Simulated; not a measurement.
Run report: Rb2FeHgF6, single-point calculation (part 1 of 2)

The run: single-point calculation of Rb2FeHgF6 (Fm-3m, 10 atoms in the cell). Method and program: DFT PBEsol+U, scalar-relativistic, plane waves, PAW, Ueff = 5.3 eV on Fe d, spin-polarised.

The structure derives from a Materials Project entry. Figures and captions count atoms from 1; the log counts them from 0 in places.

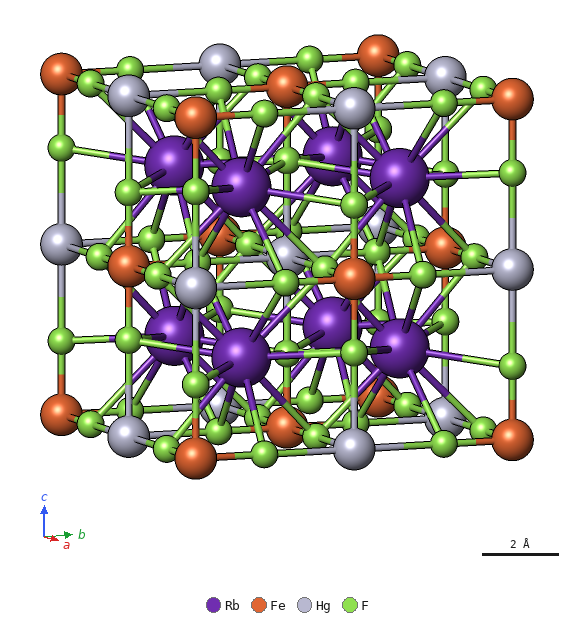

Fig. 1: The input geometry (ball-and-stick view of the cell 4 times as large as that of the calculation, set on its symmetry axes, seen slightly off an axis). An atom can appear more than once, as a periodic image.

### Input
```yaml
crystal:
  lattice:
    - [0.0, 4.534866769, 4.534866769]
    - [4.534866769, 0.0, 4.534866769]
    - [4.534866769, 4.534866769, 0.0]
  atoms:
    - { symbol: Rb, position: [0.25, 0.25, 0.25] }
    - { symbol: Rb, position: [0.75, 0.75, 0.75] }
    - { symbol: Fe, position: [0.0, 0.0, 0.0], spin: 3.98 }
    - { symbol: Hg, position: [0.5, 0.5, 0.5], spin: -0.21 }
    - { symbol: F, position: [0.216594, 0.216594, 0.783406], spin: 0.04 }
    - { symbol: F, position: [0.216594, 0.783406, 0.783406], spin: 0.04 }
    - { symbol: F, position: [0.783406, 0.783406, 0.216594], spin: 0.04 }
    - { symbol: F, position: [0.216594, 0.783406, 0.216594], spin: 0.04 }
    - { symbol: F, position: [0.783406, 0.216594, 0.783406], spin: 0.04 }
    - { symbol: F, position: [0.783406, 0.216594, 0.216594], spin: 0.04 }
magnetization:
  spin_polarized: true
basis:
  ecutwfc: 420
  fft_grid_basis: typed
kpoints:
  mp_grid: { grid: [6, 6, 6] }
hamiltonian:
  xc: pbesol
  hubbard: { sites: [{ species: Fe, l: d, u_eff: 5.3 }] }
  pseudopotentials: { kind: paw }
scf:
  occupations: { method: gaussian, width: 0.05 }
output:
  forces: true
  stress: true
  eigenvalues: true
  bader: true
  write_density: true
  volumetric_format: npy
  populations: true
```

Hardware: 2 threads of Arm Neoverse N1, 98 GiB of memory available, shared host.

Run as:
```bash
dft run input.yaml --threads 2 --pin off --max-ram 4096MiB --backend cpu --events-out ev --progress --plain --runs-dir out
```

### Log
```
Rb: projections on atomic orbitals take those of the free atom [Ar 3d10] 4s2 4p6 5s1, of charge +0.00 (hamiltonian.pseudopotentials.projection_atoms); the dataset's partial waves leave at most 2.5e-6 of an orbital's norm unspanned inside its sphere
Fe: projections on atomic orbitals take those of the free atom [Ne] 3s2 3p6 3d6 4s2, of charge +0.00 (hamiltonian.pseudopotentials.projection_atoms); the dataset's partial waves leave at most 1.1e-6 of an orbital's norm unspanned inside its sphere
Hg: projections on atomic orbitals take those of the free atom [Kr 4d10 4f14] 5s2 5p6 5d10 6s2, of charge +0.00 (hamiltonian.pseudopotentials.projection_atoms); the dataset's partial waves leave at most 1.0e-4 of an orbital's norm unspanned inside its sphere
F: projections on atomic orbitals take those of the free atom [He] 2s2 2p5, of charge +0.00 (hamiltonian.pseudopotentials.projection_atoms); the dataset's partial waves leave at most 1.6e-8 of an orbital's norm unspanned inside its sphere
Engine: dft, aarch64-unknown-linux-gnu
Pseudopotentials: kind: paw
Pseudopotential: Rb, paw, valence charge 9, recommended cutoff 420 eV (normal), Rb.paw
Pseudopotential: Fe, paw, valence charge 16, recommended cutoff 420 eV (normal), Fe.paw
Pseudopotential: Hg, paw, valence charge 20, recommended cutoff 420 eV (normal), Hg.paw
Pseudopotential: F, paw, valence charge 7, recommended cutoff 420 eV (normal), F.paw
Functional definition: PBEsol
  exchange = pbesol_x
  correlation = pbesol_c
Crystal: 10 atoms, lattice volume = 186.519 Å³
Basis set: ecut = 420 eV, 3695 PW (Γ), exchange–correlation on 90×90×90 points (8 copies of the dense FFT grid, shifted against one another)
Bands: 61, of which v1, the nominal top of the filled ones, is band 48 counted from 1 (47 counted from 0)
Symmetry: 48 space group operations
Space group: Fm-3m (ITA 225), of the structure as read, at distance tolerance 5.7e-5 Å
Magnetic group: BNS 225.116 (UNI 1618), of the structure as read, at distance tolerance 5.7e-5 Å
k-points: 16 of 216
Non-local potential: Rb, projectors of the file, l = 0: 3, l = 1: 2, l = 2: 2
Non-local potential: Fe, projectors of the file, l = 0: 3, l = 1: 2, l = 2: 3, l = 3: 1
Non-local potential: Hg, projectors of the file, l = 0: 3, l = 1: 2, l = 2: 2, l = 3: 1
Non-local potential: F, projectors of the file, l = 0: 2, l = 1: 2, l = 2: 1
PAW form: soft (Blöchl's): semilocal exchange-correlation on the pseudo side does not see the compensation charge
PAW frozen core: Rb, regenerated for the run's functional, and the local potential with it (the file was generated under x = pbe(κ = 0.804, μ = 0.2195149727645171), c = pbe(β = 0.06672455060314922))
PAW frozen core: Fe, regenerated for the run's functional, and the local potential with it (the file was generated under x = pbe(κ = 0.804, μ = 0.2195149727645171), c = pbe(β = 0.06672455060314922))
PAW frozen core: Hg, regenerated for the run's functional, and the local potential with it (the file was generated under x = pbe(κ = 0.804, μ = 0.2195149727645171), c = pbe(β = 0.06672455060314922))
PAW frozen core: F, regenerated for the run's functional, and the local potential with it (the file was generated under x = pbe(κ = 0.804, μ = 0.2195149727645171), c = pbe(β = 0.06672455060314922))
PAW one-centre angular grid: Rb, 110 points (default); XC on 64 Gauss nodes
PAW one-centre angular grid: Fe, 590 points (default); XC on 64 Gauss nodes
PAW one-centre angular grid: Hg, 590 points (default); XC on 64 Gauss nodes
PAW one-centre angular grid: F, 110 points (default); XC on 64 Gauss nodes
Initial density: superposition of atomic densities (chi_scale 0.1, normalization cell, long waves kept (reshape's long-wave potential 0.04 eV rms))
Starting moments: Σ|m| = 4.43 μB on 8 of 10 sites
Initial wavefunctions: pseudopotential atomic-orbital guess
Functional: x = pbesol(κ = 0.804, μ = 0.12345679012345678), c = pbesol(β = 0.046)
SCF iter   1: F=—  HF=-29374.419454 eV  |F-HF|=—  |Δ(HF+E_count)|=         —  Δρ=2.07e-1 (↑1.14e-1 ↓2.07e-1)  dr2=1.59e2  dr2_m=7.57e0  M=2.514 μB ∫|m|=2.563 μB  β_m=0.30  ethr=3.10e-3  ⟨swp⟩=8.4  Hψ=8345  notcnv=0  defer=3
preconditioner: auto → Kerker (q_TF=auto, 2.442 Å⁻¹)  [metal: Δε(μ)=0.009 eV  Ē_g=12.706 eV  σ=0.050 eV  W_gap=0.11  n_scr=58 (ndim 8)  ℏωp=23.7 eV  f_vac=0.056  D(μ)=30.57/eV (n_scr^D=530)]
spin=Collinear: Kerker preconditioning applied to the charge; magnetization (m = ρ↑ − ρ↓) channel mixes plain (no charge-response kernel on spin).
SCF iter   2: F=—  HF=-29362.194599 eV  |F-HF|=—  |Δ(HF+E_count)|=    1.22e1  Δρ=8.47e-2 (↑4.81e-2 ↓8.47e-2)  dr2=3.58e1  dr2_m=1.19e0  M=4.000 μB ∫|m|=4.313 μB  β_m=0.30  ethr=3.10e-3  ⟨swp⟩=4.1  Hψ=4973  notcnv=0  defer=201
SCF iter   3: F=—  HF=-29358.324561 eV  |F-HF|=—  |Δ(HF+E_count)|=    3.87e0  Δρ=5.66e-2 (↑2.36e-2 ↓5.66e-2)  dr2=1.20e1  dr2_m=1.73e0  M=4.052 μB ∫|m|=4.749 μB  β_m=0.30  ethr=3.10e-3  ⟨swp⟩=3.5  Hψ=4201  notcnv=0  defer=210
SCF iter   4: F=—  HF=-29356.963104 eV  |F-HF|=—  |Δ(HF+E_count)|=    1.36e0  Δρ=4.14e-2 (↑4.14e-2 ↓1.62e-2)  dr2=2.26e0  dr2_m=1.12e0  M=4.257 μB ∫|m|=4.860 μB  β_m=1.00  ethr=3.10e-3  ⟨swp⟩=3.5  Hψ=4121  notcnv=0  defer=234
SCF iter   5: F=—  HF=-29356.562601 eV  |F-HF|=—  |Δ(HF+E_count)|=   4.01e-1  Δρ=2.31e-2 (↑1.07e-2 ↓2.31e-2)  dr2=2.08e0  dr2_m=9.81e-2  M=4.228 μB ∫|m|=5.116 μB  β_m=0.30  ethr=2.35e-3  ⟨swp⟩=3.6  Hψ=4173  notcnv=0  defer=225
SCF iter   6: F=—  HF=-29356.310912 eV  |F-HF|=—  |Δ(HF+E_count)|=   2.52e-1  Δρ=1.08e-2 (↑4.47e-3 ↓1.08e-2)  dr2=4.19e-1  dr2_m=4.00e-2  M=4.209 μB ∫|m|=5.122 μB  β_m=0.30  ethr=2.17e-3  ⟨swp⟩=2.8  Hψ=2968  notcnv=0  defer=241
Mixer restart at iter 6: flushing history
spin-set hold released at iteration 6 (site moments contracting): the magnetisation degrees of freedom join the quasi-Newton model from the next iteration; the mixer history was flushed
SCF iter   7: F=—  HF=-29356.360386 eV  |F-HF|=—  |Δ(HF+E_count)|=   4.95e-2  Δρ=5.51e-3 (↑3.86e-3 ↓5.51e-3)  dr2=1.60e-1  dr2_m=1.83e-2  M=4.181 μB ∫|m|=5.126 μB  β_m=0.53  ethr=4.37e-4  ⟨swp⟩=2.5  Hψ=3599  notcnv=0  defer=241
SCF iter   8: F=—  HF=-29356.457137 eV  |F-HF|=—  |Δ(HF+E_count)|=   9.68e-2  Δρ=2.57e-3 (↑1.75e-3 ↓2.57e-3)  dr2=6.08e-2  dr2_m=2.40e-3  M=4.146 μB ∫|m|=5.161 μB  β_m=0.58  ethr=1.66e-4  ⟨swp⟩=2.1  Hψ=3020  notcnv=0  defer=244
SCF iter   9: F=—  HF=-29356.457920 eV  |F-HF|=—  |Δ(HF+E_count)|=   7.83e-4  Δρ=1.15e-3 (↑8.90e-4 ↓1.15e-3)  dr2=1.84e-2  dr2_m=2.57e-4  M=4.140 μB ∫|m|=5.159 μB  β_m=0.79  ethr=6.34e-5  ⟨swp⟩=2.0  Hψ=2889  notcnv=0  defer=244
SCF iter  10: F=—  HF=-29356.455660 eV  |F-HF|=—  |Δ(HF+E_count)|=   2.26e-3  Δρ=8.06e-4 (↑8.06e-4 ↓7.30e-4)  dr2=6.16e-3  dr2_m=6.38e-5  M=4.139 μB ∫|m|=5.159 μB  β_m=0.85  ethr=1.91e-5  ⟨swp⟩=2.5  Hψ=2806  notcnv=0  defer=244
SCF iter  11: F=—  HF=-29356.454060 eV  |F-HF|=—  |Δ(HF+E_count)|=   1.60e-3  Δρ=2.17e-4 (↑2.11e-4 ↓2.17e-4)  dr2=4.63e-4  dr2_m=7.35e-6  M=4.139 μB ∫|m|=5.155 μB  β_m=0.87  ethr=6.42e-6  ⟨swp⟩=2.1  Hψ=2898  notcnv=0  defer=244
SCF iter  12: F=—  HF=-29356.454002 eV  |F-HF|=—  |Δ(HF+E_count)|=   5.75e-5  Δρ=1.19e-4 (↑6.44e-5 ↓1.19e-4)  dr2=8.88e-5  dr2_m=4.42e-6  M=4.139 μB ∫|m|=5.157 μB  β_m=0.93  ethr=4.82e-7  ⟨swp⟩=2.2  Hψ=2942  notcnv=0  defer=244
SCF iter  13: F=—  HF=-29356.454030 eV  |F-HF|=—  |Δ(HF+E_count)|=   2.74e-5  Δρ=4.09e-5 (↑2.75e-5 ↓4.09e-5)  dr2=1.64e-5  dr2_m=2.85e-7  M=4.139 μB ∫|m|=5.157 μB  β_m=0.97  ethr=9.26e-8  ⟨swp⟩=2.0  Hψ=2695  notcnv=0  defer=244
SCF iter  14: F=—  HF=-29356.454033 eV  |F-HF|=—  |Δ(HF+E_count)|=   3.34e-6  Δρ=2.80e-5 (↑1.34e-5 ↓2.80e-5)  dr2=3.76e-6  dr2_m=1.78e-7  M=4.139 μB ∫|m|=5.157 μB  β_m=0.98  ethr=1.71e-8  ⟨swp⟩=2.0  Hψ=3160  notcnv=0  defer=244
SCF iter  15: F=—  HF=-29356.454034 eV  |F-HF|=—  |Δ(HF+E_count)|=   4.03e-7  Δρ=5.46e-6 (↑4.81e-6 ↓5.46e-6)  dr2=3.80e-7  dr2_m=8.99e-9  M=4.139 μB ∫|m|=5.157 μB  β_m=0.99  ethr=3.92e-9  ⟨swp⟩=2.0  Hψ=2663  notcnv=0  defer=244
SCF iter  16: F=—  HF=-29356.454034 eV  |F-HF|=—  |Δ(HF+E_count)|=   6.15e-8  Δρ=5.70e-6 (↑3.22e-6 ↓5.70e-6)  dr2=1.09e-7  dr2_m=4.53e-9  M=4.139 μB ∫|m|=5.157 μB  β_m=0.93  ethr=1.04e-10  ⟨swp⟩=13.9  Hψ=10220  notcnv=0
SCF iter  17: F=-29356.454034 eV  HF=-29356.454034 eV  |F-HF|=9.89e-9  |Δ(HF+E_count)|=   1.15e-8  Δρ=7.33e-7 (↑7.31e-7 ↓7.33e-7)  dr2=5.17e-9  dr2_m=4.11e-11  M=4.139 μB ∫|m|=5.157 μB  ethr=1.04e-10  ⟨swp⟩=3.8  Hψ=5639  notcnv=0
SCF 1 converged in 17 iterations: F = -29356.454034 eV  dr2 = 5.17e-9
  greatest PAW one-centre occupation: 1.002 electrons in one spin orbital (limit 2), on the Fe atom at site 2 (counted from 0), in its partial waves of l = 1
```

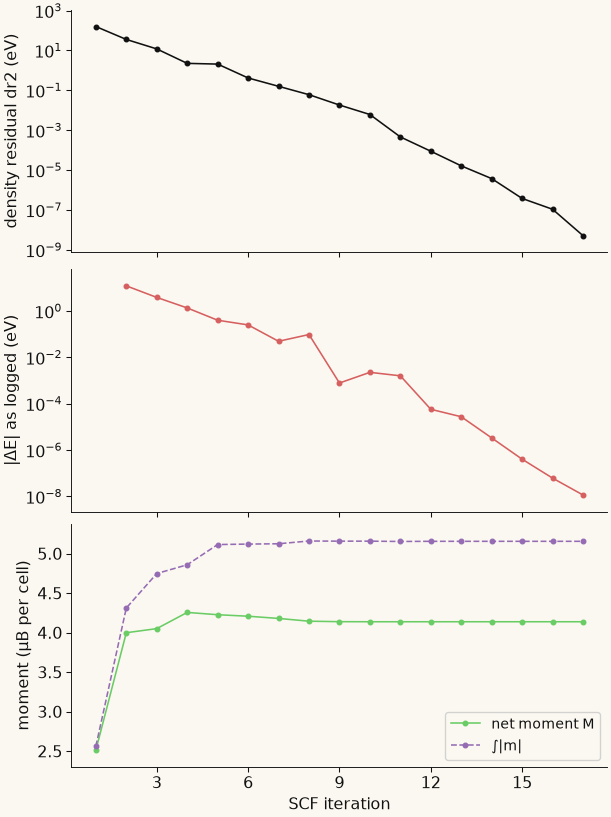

Fig. 2: Convergence of the self-consistent field: density residual dr2, size of the energy change and magnetic moment against the SCF iteration. The residual falls at every step. The net moment goes from 2.5 to 4.1 μB per cell.

```
SCF converged after 17 iterations
Magnetization: 4.1391 μB (50.0696 up, 45.9304 down)
Absolute magnetization: 5.1592 μB (∫|ρ↑−ρ↓|, with the PAW one-centre terms)
Spin contamination: 0.6304 ħ² per cell (⟨S²⟩ above its minimum at these occupations)
Per-site moments (μB) at R_I (Å): [(-0.002485642711855526, 1.328628326401786), (-0.0024856427118553977, 1.328628326401786), (3.9704276960057525, 0.8103355696959484), (-0.20169499457127607, 1.0602969725165516), (0.04315548860017406, 0.8103355696959484), (0.043155488600173916, 0.8103355696959484), (0.04315548860017403, 0.8103355696959484), (0.04315548860017401, 0.8103355696959484), (0.04315548860017414, 0.8103355696959484), (0.04315548860017393, 0.8103355696959484)]
Free energy (F): -29356.454034 eV
Harris-Foulkes:  -29356.454034 eV  (|F-HF|=9.89e-9)
Internal energy: -29356.451530 eV  (E = F + TS)
E sigma→0 (E₀):  -29356.452782 eV
Entropy (-TS):   -0.002503 eV (-0.250 meV/atom)
Fermi energy:    4.976181 eV
```

Time and hardware: the run behind this (10 atoms in its input) took 89 s of wall time on 2 threads of Arm Neoverse N1. The machine was shared, so the time is rough. The program was a development build.
